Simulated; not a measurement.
# Bands by layer and vacuum level of trilayer H-MoS2, part 2 of 4

Aim: the bands that angle-resolved photoemission would see on trilayer H-MoS2, and the vacuum level.

DFT, PBEsol, plane-wave PAW, default files, scalar-relativistic.

So far, gap on the k-mesh (eV): step 2 (relaxing the atoms) 0.736.

## (3) Layer-resolved bands, DOS and potential

The main run: bands along the zone's path, each state's share in the top and middle regions, the DOS and the planar potential.

Input file input.yaml:

```yaml
crystal:
  lattice:
    - [3.1690000002, 0.0, 0.0]
    - [-1.5845000001, 2.7444345048, 0.0]
    - [0.0, 0.0, 30.454296]
  atoms:
    - { symbol: S, position: [0.6666666667, 0.3333333333, 0.7418029045] }
    - { symbol: Mo, position: [0.3333333333, 0.6666666667, 0.6910852895] }
    - { symbol: S, position: [0.6666666667, 0.3333333333, 0.6403868063] }
    - { symbol: S, position: [0.3333333333, 0.6666666667, 0.5506379986] }
    - { symbol: Mo, position: [0.6666666667, 0.3333333333, 0.5] }
    - { symbol: S, position: [0.3333333333, 0.6666666667, 0.4493620014] }
    - { symbol: S, position: [0.6666666667, 0.3333333333, 0.3596131937] }
    - { symbol: Mo, position: [0.3333333333, 0.6666666667, 0.3089147105] }
    - { symbol: S, position: [0.6666666667, 0.3333333333, 0.2581970955] }
kpoints:
  mp_grid: { grid: [12, 12, 1] }
scf:
  occupations: { method: fermi_dirac, width: 0.02 }
  n_extra_bands: 10
hamiltonian:
  xc: pbesol
  pseudopotentials: { kind: paw }
output:
  forces: true
  write_potential: true
  volumetric_format: []
  dos:
    projected: true
    de: 0.05
    e_range: [-30, 12]
    method: { smearing: { sigma: 0.12, scheme: gaussian } }
  eigenstates:
    kpoints:
      - [0.33333333, 0.33333333, 0.0]
      - [0.31666667, 0.31666667, 0.0]
      - [0.3, 0.3, 0.0]
      - [0.28333333, 0.28333333, 0.0]
      - [0.26666667, 0.26666667, 0.0]
      - [0.25, 0.25, 0.0]
      # [... 40 more points ...]
      - [0.36666667, 0.26666667, 0.0]
      - [0.35, 0.3, 0.0]
    e_range: [-8.0, 6.0]
    unfold:
      supercell_matrix: [[1, 0, 0], [0, 1, 0], [0, 0, 1]]
      layers:
        axis: 3
        edges: [0.126852, 0.334264, 0.423932, 0.576068, 0.665735, 0.873147]
```

The run is started by

```console
> dft run input.yaml --threads 4 --pin off --max-ram 11264MiB --backend cpu --events-out ev --progress --plain --runs-dir out
```

Numbers of over 12 decimals in the logs are rounded to 6 here.

What it wrote:

```text
[...]
Crystal: 9 atoms, lattice volume = 264.864 Å³
Basis set: ecut = 420 eV, 5129 PW (Γ), exchange–correlation on 48×48×432 points (8 copies of the dense FFT grid, shifted against one another)
Bands: 49, of which v1, the nominal top of the filled ones, is band 39 counted from 1 (38 counted from 0)
Symmetry: 12 space group operations
[...]
k-points: 19 of 144 (time reversal used)
[...]
SCF iter   1: F=—  HF=-20010.390498 eV  |F-HF|=—  |Δ(HF+E_count)|=         —  Δρ=5.41e-3  dr2=1.50e-1  ethr=1.77e-3  ⟨swp⟩=10.1  Hψ=4779  notcnv=0
[...]
SCF iter  10: F=-20010.389573 eV  HF=-20010.389573 eV  |F-HF|=3.84e-9  |Δ(HF+E_count)|=   1.42e-9  Δρ=8.94e-7  dr2=8.76e-9  ethr=1.28e-10  ⟨swp⟩=16.9  Hψ=7613  notcnv=0
SCF 1 converged in 10 iterations: F = -20010.389573 eV  dr2 = 8.76e-9
[...]
NSCF: frozen V_eff on 48 k-points
SCF converged after 10 iterations
Free energy (F): -20010.389573 eV
[...]
Internal energy: -20010.389573 eV  (E = F + TS)
E sigma→0 (E₀):  -20010.389573 eV
Fermi energy:    5.040856 eV
[...]
--- Forces (eV/Å), atoms counted from 1 ---
  atom   1  S      0.00000000     0.00000000     0.07731419
  atom   2  Mo     0.00000000     0.00000000     0.10085503
  atom   3  S      0.00000000     0.00000000     0.03892980
  atom   4  S      0.00000000    -0.00000000    -0.00654859
  atom   5  Mo     0.00000000    -0.00000000     0.00000000
  atom   6  S      0.00000000    -0.00000000     0.00654859
  atom   7  S      0.00000000     0.00000000    -0.03892980
  atom   8  Mo     0.00000000     0.00000000    -0.10085503
  atom   9  S      0.00000000     0.00000000    -0.07731419
  max |Σ_I F_I| component: 1.02e-16 eV/Å
--- Band table (eV; the first three rows and the last of 19) ---
  k-point 0: bands = [... 35 lower, 3.0135, 3.5782, 4.3909, 4.6939, 6.5484, 6.5484, 6.5751, 6.5751, ... 6 higher]
  k-point 1: bands = [... 35 lower, 3.1712, 3.5672, 4.2341, 4.4209, 6.4544, 6.4741, 6.4912, 6.5987, ... 6 higher]
  k-point 2: bands = [... 35 lower, 3.1676, 3.4362, 3.7165, 3.7284, 6.1004, 6.2254, 6.3193, 6.3572, ... 6 higher]
  k-point 18: bands = [... 35 lower, 1.8924, 3.6397, 3.7424, 3.8351, 5.4415, 5.4575, 5.4581, 6.3045, ... 6 higher]
```

The job ended after 20 s (4 threads of Arm Neoverse V2, shared host; peak memory 0.86 GiB).

Numbers from this step:

| Item | Value |
| --- | --- |
| free energy | -20010.3896 eV |
| zero of energy | valence-band maximum |
| share of occupied states in no projected shell | 0.0112 of the occupied states in the window |
| upper vacuum level less the lowest empty level (Kohn–Sham affinity) | 4.366 eV |

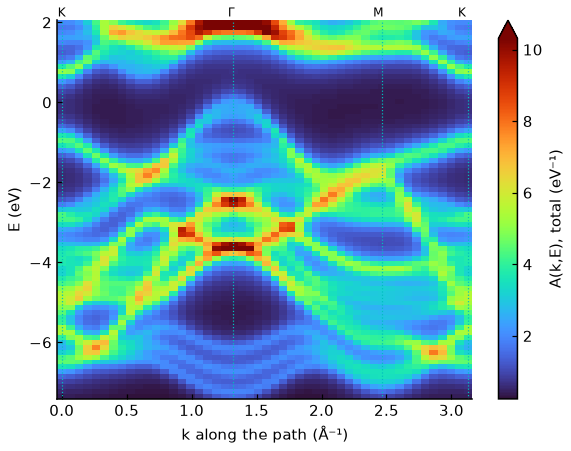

A(k,E), total over k along the path and E. Zero: valence-band maximum.

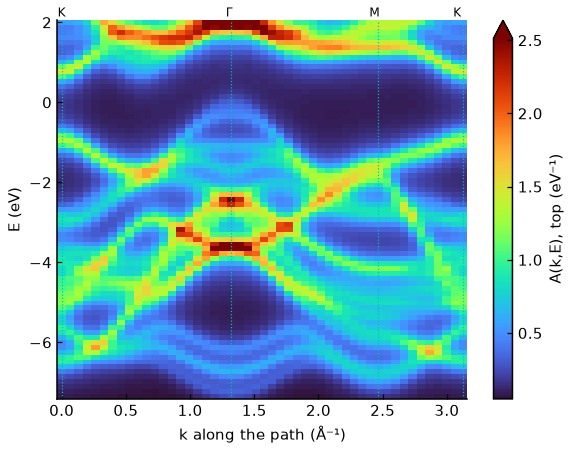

A(k,E), top over k along the path and E. Zero: valence-band maximum.

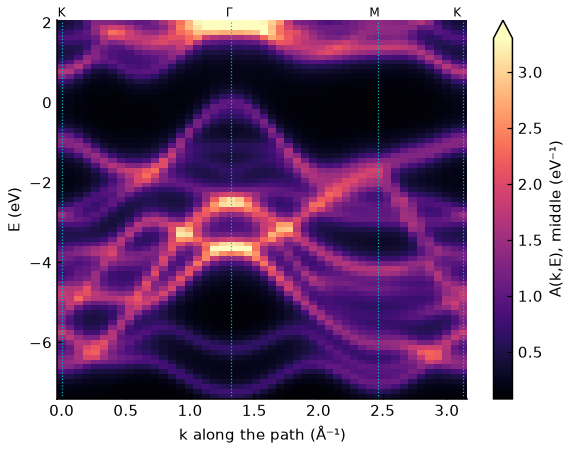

A(k,E), middle over k along the path and E. Zero: valence-band maximum.

Peaks of A(k,E) at the labelled points: for each region the eleven nearest the zero at most, each over 6 % of that point's highest, and the highest may be left out; weight and spread sum the levels within three half widths or 0.3 eV, so near peaks share levels. Peaks of the spectral function, the first 40 of 80 rows:

```csv
point,weight on,E (eV),A (1/eV),weight near the peak,rms spread of levels (eV)
K,total,-6.45,4.556,3,0.091
K,total,-5.71,5.571,4,0.198
K,total,-4.83,5.556,6,0.272
K,total,-3.87,3.826,4,0.301
K,total,-2.85,4.442,3,0.096
K,total,-0.95,4.377,3,0.08
K,total,0.77,5.057,3,0.008
K,total,1.61,2.311,2,0.267
K,top,-6.43,0.985,0.626,0.076
K,top,-5.67,0.981,0.953,0.279
K,top,-5.01,1.185,1.338,0.286
K,top,-4.47,1.01,1.123,0.31
K,top,-4.01,0.904,1.017,0.307
K,top,-2.97,0.857,0.596,0.106
K,top,-0.93,1.31,0.874,0.068
K,top,0.77,1.462,0.875,0
K,top,1.63,0.468,0.51,0.249
K,middle,-6.53,1.391,0.973,0.109
K,middle,-5.77,1.842,1.851,0.379
K,middle,-5.25,1.466,2.717,0.445
K,middle,-4.75,1.825,1.84,0.256
K,middle,-3.85,1.239,0.899,0.215
K,middle,-2.83,1.494,0.883,0.038
K,middle,-1.01,1.346,0.976,0.096
K,middle,0.75,1.685,0.998,0
K,middle,1.61,0.868,0.457,0.127
Γ,total,-7.25,1.911,2,0.264
Γ,total,-6.73,2.051,3,0.448
Γ,total,-6.17,1.936,2,0.285
Γ,total,-3.61,11.39,7,0.026
Γ,total,-2.47,10.61,7,0.079
Γ,total,-1.69,2.64,2,0.282
Γ,total,-1.13,2.281,2,0.282
Γ,total,-0.27,2.487,2,0.151
Γ,total,-0.03,2.457,2,0.151
Γ,total,1.91,12.04,10,0.141
Γ,top,-7.23,0.332,0.493,0.24
Γ,top,-6.73,0.646,0.733,0.393
Γ,top,-6.17,0.48,0.588,0.28
Γ,top,-3.61,2.932,1.788,0.016
```

The DOS has structure finer than the step of the table below, so its rows give means over 2 eV, whole bins alone (the curve runs from -17.1 to 1.72 eV). Peaks (eV: height): total -13.0: 14.2, -4.1: 11.4, -2.8: 9.88, -1.7: 10.1; S 3p -6.0: 5.73, -4.6: 5.65, -4.1: 6.93, -2.8: 6.58; Mo 4d -6.2: 2.78, -4.1: 3.98, -3.0: 3.27, -1.7: 6.09; S 3s -13.0: 11.3; Mo 5p* -6.1: 0.133, -4.6: 0.196, -4.0: 0.196, -1.6: 0.240.

* holds the states left over by the projection beside any projected weight of its own. Table of DOS by E, zero at the valence-band maximum; means over each step; values in states/eV/cell:

```csv
E (eV),total,S 3p,Mo 4d,S 3s,Mo 5p*,Mo 5s
-16,0.120,0.00194,6.0e-4,0.0670,3.0e-4,0.0501
-14,4.57,0.156,0.413,3.53,0.0490,0.416
-12,1.31,0.0195,0.232,1.04,0.00721,0.00512
-10,0,0,0,0,0,0
-8,0.0987,0.0650,0.0240,0.00345,0.00115,0.00504
-6,5.67,3.59,1.66,0.163,0.0891,0.156
-4,7.60,4.48,2.59,0.273,0.149,0.109
-2,7.33,4.24,2.73,0.161,0.165,0.0429
0,0.731,0.242,0.438,0.0207,0.0211,0.00919
```

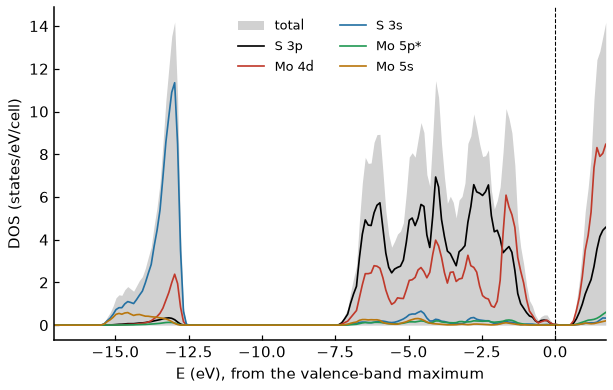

DOS against E.

This run's widths, added to any smearing of the DOS itself: Gaussian 0.2 eV, Lorentzian 0.1 eV plus 0.03 an eV of depth. Table of intensity by binding energy, zero at the valence-band maximum; values in % of the maximum within 13 eV:

```csv
binding energy (eV),21.2 eV,60 eV,1486.7 eV,5950 eV
0.0,2.61,2.80,2.26,0.898
2.5,56.1,88.0,50.3,19.0
5.0,50.8,72.4,47.7,21.0
7.5,3.72,5.18,3.68,1.71
10.0,0.467,1.54,1.61,1.40
12.5,-,24.3,30.6,30.5
15.0,-,9.28,13.0,15.0
```

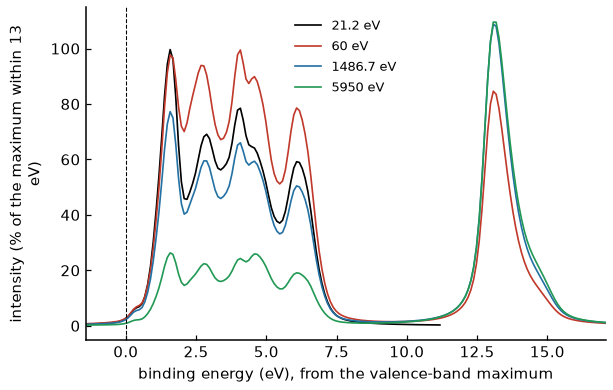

Intensity, plotted against binding energy.

Maxima picked by a test of local sharpness, so broad peaks and shoulders can be missing; peaks within 0.45 eV of a curve's cut are left out. Valence peaks, by row:

```csv
photon energy (eV),binding energy (eV),height (% of the maximum within 13 eV),main shell,its share (%)
21.2,6.103,59.41,Mo 4d,69.49
21.2,4.053,79.02,Mo 4d,72.91
21.2,2.853,69.15,Mo 4d,69.11
21.2,1.603,100,Mo 4d,86.14
60,13.1,84.97,S 3s,81.43
60,6.103,78.73,S 3p,60.41
60,4.553,90,S 3p,58.9
60,4.053,100,S 3p,57.09
60,2.703,94.27,S 3p,65.17
60,1.603,98.39,Mo 4d,60.82
1487,13.1,109.4,S 3s,86.11
1487,6.103,50.6,Mo 4d,57.84
1487,4.553,59.44,Mo 4d,53.43
1487,4.053,66.38,Mo 4d,61.68
1487,2.803,59.79,Mo 4d,55.39
1487,1.603,77.62,Mo 4d,78.88
5950,13.1,110.4,S 3s,94.68
5950,6.103,19.14,Mo 4d,46.97
5950,4.603,26.04,Mo 4d,37.08
5950,4.053,24.32,Mo 4d,51.75
5950,2.803,22.48,Mo 4d,45.31
5950,1.603,26.48,Mo 4d,71.11
```

From the valence-band maximum. The planar mean, electrostatic potential by z:

```csv
z (Å),"planar mean, electrostatic potential (eV)"
0,5.10
2,5.10
4,5.10
6,4.96
8,-8.77
10,-10.7
12,2.97
14,-8.59
16,-8.10
18,3.60
20,-7.80
22,-7.38
24,4.49
26,5.10
28,5.10
30,5.10
```

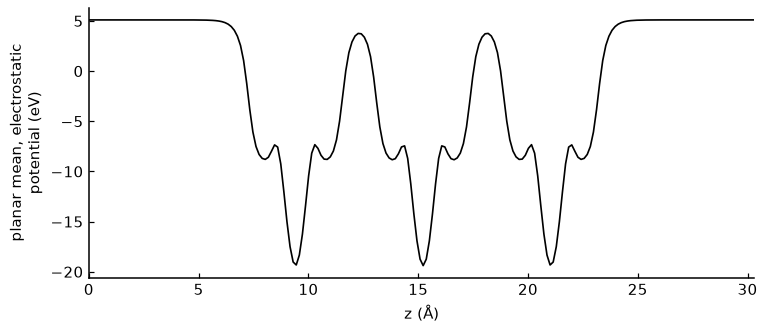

Planar mean, electrostatic potential against z.

The intensity has structure finer than the step of the table below, so its rows give means over 2 eV, whole bins alone (the curve runs from -17.1 to 1.42 eV). Peaks (eV: height): S K-beta -4.1: 91.9, -2.6: 100.0; S K-beta, E along x -6.1: 83.6, -4.0: 101; S K-beta, E along y -6.1: 83.6, -4.0: 101; S K-beta, E along z -4.7: 101, -2.5: 129; S L2,3 -13.1: 99.3.

Shapes are the site's partial DOS without matrix elements, which overweights lines from ligand s bands. Table of intensity by emission energy less the core level's binding energy, zero at the valence-band maximum; means over each step; values in % of the unpolarised maximum:

```csv
emission energy less the core level's binding energy (eV),S K-beta,"S K-beta, E along x","S K-beta, E along y","S K-beta, E along z","S L2,3",Mo L-beta2
-16,0.752,0.696,0.696,0.862,3.29,4.31
-14,2.80,2.48,2.48,3.44,46.2,14.1
-12,1.95,1.77,1.77,2.32,20.0,13.6
-10,2.40,2.41,2.41,2.36,1.09,9.25
-8,10.9,11.0,11.0,10.5,0.548,22.4
-6,65.8,69.0,69.0,59.4,2.78,66.6
-4,86.2,89.1,89.1,80.2,4.27,96.1
-2,75.2,62.8,62.8,100,2.53,91.7
0,9.96,7.66,7.66,14.6,0.310,35.5
```

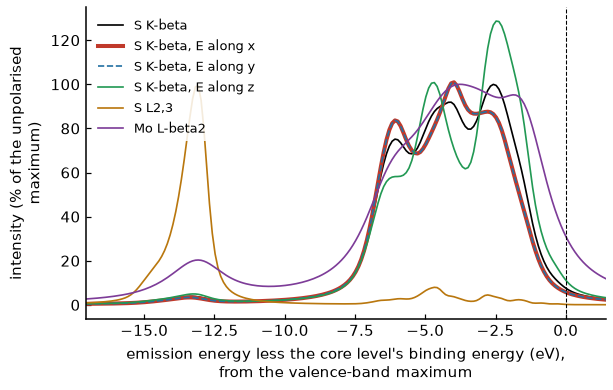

Intensity against emission energy less the core level's binding energy.

Shapes are the site's partial DOS without matrix elements, which overweights lines from ligand s bands. Emission peaks, by row:

```csv
line,energy (eV),height (%)
S K-beta,-6.053,75.22
S K-beta,-4.103,91.99
S K-beta,-2.553,100
"S K-beta, E along x",-6.053,83.74
"S K-beta, E along x",-4.003,101.1
"S K-beta, E along x",-2.803,87.59
"S K-beta, E along y",-6.053,83.74
"S K-beta, E along y",-4.003,101.1
"S K-beta, E along y",-2.803,87.59
"S K-beta, E along z",-4.703,101
"S K-beta, E along z",-2.453,128.8
"S L2,3",-13.1,100
"S L2,3",-4.653,7.992
Mo L-beta2,-13.1,20.34
Mo L-beta2,-3.753,100
Mo L-beta2,-1.853,95.25
```

The spectra weight each projected shell by its atomic cross section (Dirac–Hartree–Slater) and angular factor, for unpolarised light with the analyser at 54.7° from the beam. Broadening, on top of any smearing of the DOS itself: a Gaussian of 0.2 eV and a Lorentzian of 0.1 eV plus 0.03 times the binding energy (full widths), Fermi edge at 300 K. Each atom is damped by exp[−depth/(λ cos θ)], θ = 0° from the normal, λ from the universal curve. Curves are cut 10 eV under the photon energy, above any shell that the free atom's threshold puts out of reach, or at the lower edge of the window: 11.2 eV at 21.2 eV, 17.1 eV at 60 eV, 17.1 eV at 1486.7 eV and 17.1 eV at 5950 eV. A star in tables and legends marks shells that hold the states left over by the projection (1.1 % of the filled ones), a stand-in for orbitals that the files don't project on. Dipole terms alone, which is rough above 3 keV; no background, satellites or final-state effects.

Share of each shell in the spectrum's area (%), by photon energy:

```csv
shell,21.2 eV,60 eV,1486.7 eV,5950 eV
S 3s,0.0,20.0,34.0,62.3
S 3p,27.4,45.5,21.4,11.2
Mo 5s,0.0,0.3,1.1,4.0
Mo 4d,72.5,34.1,43.2,21.9
```

Regions along c: top from 20.3 to 26.6 Å, middle from 12.9 to 17.5 Å.

States with weight above 0.08 nearest the zero at K of the zone, within the window kept, -7.3 to 2.0 eV (levels that the program groups as degenerate share a row):

```csv
E (eV),"weight, total","weight, top","weight, middle"
-3.02,1.00,0.32,0.03
-2.83,1.00,0.04,0.63
-2.80,1.00,0.24,0.22
-1.05,1.00,0.18,0.57
-0.95,1.00,0.43,0.01
-0.86,1.00,0.26,0.40
0.75,1.00,0.00,1.00
0.76,1.00,0.44,0.00
0.76,1.00,0.44,0.00
1.61,1.00,0.16,0.43
```

States with weight above 0.08 nearest the zero at Γ of the zone, within the window kept, -7.3 to 2.0 eV (levels that the program groups as degenerate share a row):

```csv
E (eV),"weight, total","weight, top","weight, middle"
-2.51,2.00,0.22,1.37
-2.46,2.00,0.72,0.00
-2.44,2.00,0.50,0.60
-1.68,1.00,0.31,0.23
-1.12,1.00,0.30,0.25
-0.30,1.00,0.21,0.20
0.00,1.00,0.09,0.53
1.85,2.00,0.08,1.60
1.88,2.00,0.55,0.13
1.91,2.00,0.58,0.27
```

States with weight above 0.08 nearest the zero at M of the zone, within the window kept, -7.3 to 2.0 eV (levels that the program groups as degenerate share a row):

```csv
E (eV),"weight, total","weight, top","weight, middle"
-1.90,1.00,0.29,0.00
-1.79,1.00,0.17,0.41
-1.68,1.00,0.18,0.49
-1.55,1.00,0.38,0.02
-1.49,1.00,0.21,0.40
1.34,1.00,0.17,0.64
1.38,1.00,0.47,0.00
1.41,1.00,0.30,0.35
1.80,1.00,0.21,0.47
1.93,1.00,0.43,0.01
```

The largest force component on a free atom is 0.101 eV/Å. The relaxation held a dispersion term that this run leaves out, so the two needn't agree; the term doesn't enter the levels.

(Continued in part 3 of 4.)

[Logs are printed without paths, hosts, clocks, repeated set-up lines and the standing remarks that a program may print on its own settings, such as how far it seeks lower states.]

[Hosts, paths, dates, database ids (printed as entryN), source tags and the programs' standing remarks are cut or masked in the printed files.]

[Maps of the electrostatic potential energy from the program leave out the sawtooth potential of an applied field or a dipole correction, so their vacuum need not be flat; work functions include it.]
